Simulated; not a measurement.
**KNaICl: density, localisation and related maps**

Input

```
crystal:
  lattice:
    - [4.0875824782, 0.0, 0.0]
    - [0.0, 4.0875824782, 0.0]
    - [0.0, 0.0, 6.4865846347]
  atoms:
    - { symbol: K, position: [0.5, 0.5, 0.5] }
    - { symbol: Na, position: [0.0, 0.0, 0.0] }
    - { symbol: I, position: [0.5, 0.5, 0.0] }
    - { symbol: Cl, position: [0.0, 0.0, 0.5] }
basis:
  ecutwfc: 520.0
kpoints:
  mp_grid: { grid: [6, 6, 4] }
hamiltonian:
  xc: lda
  pseudopotentials: { kind: paw }
scf:
  occupations: { method: gaussian, width: 0.05 }
output:
  forces: true
  stress: true
  eigenvalues: true
  write_density: true
  write_potential: true
  elf: true
  volumetric_format: npy
```

Run with:

```sh
dft run input.yaml --threads 1 --pin off --max-ram 2048MiB --backend cpu --events-out ev --progress --plain --runs-dir out
```

Below, planes, directions and counts refer to the conventional cell (a = 4.09 Å, b = 4.09 Å, c = 6.49 Å, α = 90.00°, β = 90.00°, γ = 90.00°).

Space group P4/mmm; a structure from a database of computed crystals, not necessarily the ambient phase; computed pressure about 4 GPa in this cell.

Theory: DFT LDA, scalar-relativistic, plane waves, PAW.

Core electrons are frozen (PAW), and the valence fields are smoothed inside the atomic spheres.

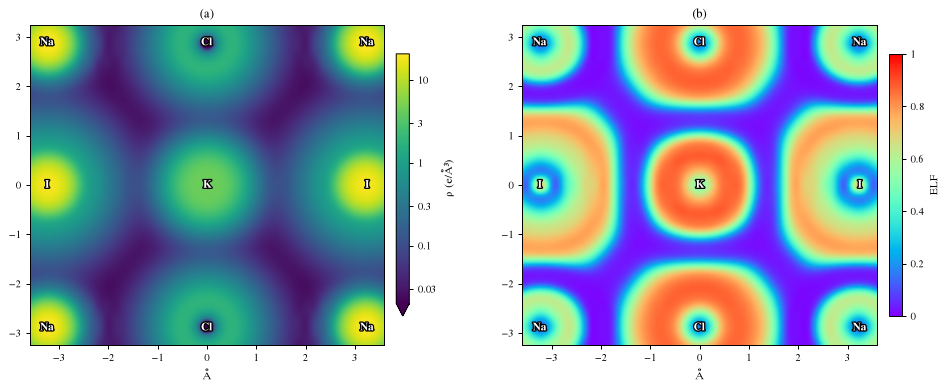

Figure 1. (a) valence electron density; (b) electron localisation function on the (110) plane of the conventional cell.

### Interpret the plot.

- The plane passes through K, Na, I and Cl nuclei.
- K–Cl (2.89 Å): ρ is about 0.15 e/Å³ halfway; the ELF peaks at about 0.90 in the valence shell of Cl, 0.8 Å from its nucleus, and drops to about 0.05 between the two atoms: a closed-shell, largely ionic contact.
- Na–I (2.89 Å): ρ is about 0.21 e/Å³ halfway; the ELF peaks at about 0.75 in the valence shell of I, 1.3 Å from its nucleus, and falls to about 0.05 next to Na: a largely ionic contact.
- K–I (3.24 Å): ρ is about 0.13 e/Å³ halfway, with its minimum of 0.11 e/Å³ about 1.4 Å from K; the ELF peaks at about 0.75 in the valence shell of I, 1.3 Å from its nucleus, and drops to about 0.05 between the two atoms: an ionic contact with no shared pair.
- Na–Cl (3.24 Å): ρ at the midpoint is about 0.06 e/Å³, with its minimum of 0.03 e/Å³ about 1.3 Å from Na; the ELF is about 0.30 at the midpoint; a largely ionic contact.
- Between the atoms the lowest density in this plane is 0.03 e/Å³.
- The features right at K and Na lie inside the PAW spheres, where the map follows smoothed inner orbitals and isn't to be read closely.

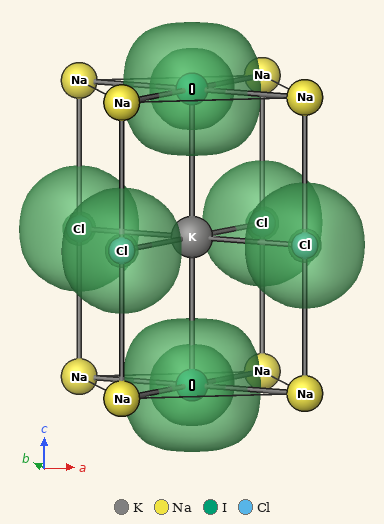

Figure 2. Isosurface of the electron localisation function at 0.65 (green), seen slightly off an axis. Core shells and regions of very low density are left out. Sticks mark near contacts.

### Where are the electrons localised?

The surface consists of one region wrapped around Cl (its valence shell) and one region wrapped around I (its valence shell), counted in one cell of 4 atoms. Regions shared between cells count once.

### Does the calculation give a band gap?

It is gapped, with a Kohn–Sham gap of 4.3 eV on the k-point mesh (the band edges may lie off the mesh, which would make the gap smaller).

Cost: the LDA single point behind this (4 atoms in its input) took 16 s on one thread of Arm Neoverse N1, with a peak memory of 0.4 GiB. The host was shared, and the program was a development build.
